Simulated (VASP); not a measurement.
## Mg3Sb2: pressure against volume, fitted and tested on a withheld row

The database entry behind the starting cell differs from later determinations by our own check (about 0.5 % long), so it need not match the best structure at ambient conditions.

System: Mg3Sb2, 3 Mg and 2 Sb in the cell, space group P-3m1. From the study “A VASP study of Mg3Sb2 (PBE): structure first, properties next”.

Method: PBE; plane waves and PAW (Mg, Sb) (VASP 6.6.1). Settings shared by all rows: PAW datasets (Mg, Sb), PAW release PBE 64, 6×6×3 k-mesh, ENCUT 400 eV, ISMEAR 1, SIGMA 0.2 eV. Spin-orbit coupling is left out, and with elements this heavy it would split and shift bands near the edges, and it can change the kind of a small gap. No search among competing phases was made, and a listed structure need not be the one stable at ambient conditions. All values are for a static lattice at zero temperature.

Each row is one run; the cell is scaled evenly and the fractional positions agree within 0.0002.

The table, with one value held back:

```tsv
volume (Å³/atom)	pressure (GPa)
25.015	3.133
25.547	1.986
26.079	0.951
26.611	?
27.144	-0.829
27.676	-1.591
28.208	-2.276
```

**Question.** Fit the rows given and predict the pressure at volume = 26.611 Å³/atom.

**Law.** The bulk modulus is B = −dP/d ln V, and it changes with volume, so the pressure is fitted as a parabola in u = ln(V/26.611). In symbols, P = c0 + c1 u + c2 u², with pressure in GPa.

**Fit.** Least squares on 6 rows gives c0 = 0.015307, c1 = -44.6342 and c2 = 92.3503.

```tsv
volume (Å³/atom)	u	computed	fit	computed − fit
25.015	-0.061849	3.133	3.1292	0.0038
25.547	-0.040805	1.986	1.9904	-0.0044
26.079	-0.020194	0.951	0.9543	-0.0033
27.144	0.019831	-0.829	-0.8335	0.0045
27.676	0.039241	-1.591	-1.5940	0.0030
28.208	0.058281	-2.276	-2.2723	-0.0037
```

At V = 26.611, where u = 0, the slope gives B = −dP/d ln V = 44.6 GPa. The fit crosses zero pressure at u = 3.4e-4, V = 26.62 Å³/atom.

Shape and fractional positions are held, so this modulus can lie above that of a cell free to relax.

**Prediction.** At volume = 26.611 Å³/atom, u = 0, so the law predicts 0.0153 GPa. The computed value is 0.015 GPa, within one unit of its last digit of the prediction. The row lies between fitted rows, so this is an interpolation. The miss is of the size of the rounding of the printed values.

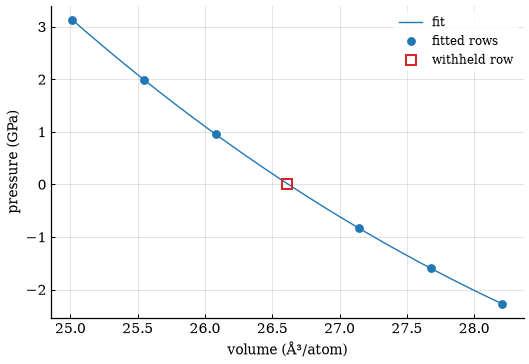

The rows, the fitted law and the withheld row.

Measured cost of this study's runs, whether or not they are used above (VASP, SCF, PBE, Mg3Sb2, 5 atoms, k-mesh 6×6×3, cutoff 400 eV): 7 runs, 7.2 to 8.2 s each, on 4 MPI ranks of Intel Xeon Platinum 8488C (Sapphire Rapids), shared host.

[Lines on the potential files, build, host, timing and source positions are cut from VASP's logs without a mark.]

[Logs are printed without paths, hosts, clocks, repeated set-up lines and the standing remarks that a program may print on its own settings, such as how far it seeks lower states.]

[Hosts, paths, dates, database ids (printed as entryN), source tags and the programs' standing remarks are cut or masked in the printed files.]

[A measured line is paired with the nearest computed mode of its activity, which favours agreement.]

[In band tables of VASP the shares of atoms and orbitals are scaled to a sum of 1 inside the atoms' spheres.]
